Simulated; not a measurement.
# Band structure of HfSi₂

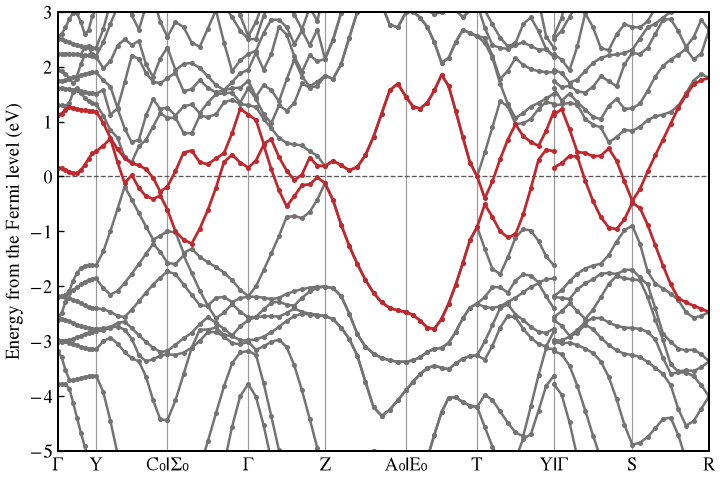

HfSi₂ (space group Cmcm, No. 63), a = 3.672 Å, b = 14.570 Å and c = 3.641 Å. These bands were taken from an LDA calculation by the program (a plane-wave cutoff of 420 eV and 10 × 10 × 10 k-points). Dots are the computed points. Zero is the Fermi level.

There is no gap: two bands pass through the Fermi level on the path. The lowest of them runs from −2.78 eV between E₀ and T (about 40 % of the way from E₀) to 0.69 eV between Y and C₀ (about 20 % of the way from Y). Another, higher up, runs from −0.45 eV at S to 1.85 eV between T and E₀ (about 50 % of the way from T). Spin–orbit coupling is left out; with Hf in the crystal it would split and shift some of these bands, gaps included.

Measured cost: 1.8 min on 2 threads of Arm Neoverse V1, shared host (SCF, bands and DOS, LDA, HfSi2, 6 atoms, k-mesh 10×10×10, cutoff 420 eV, dense mesh 16×16×16).
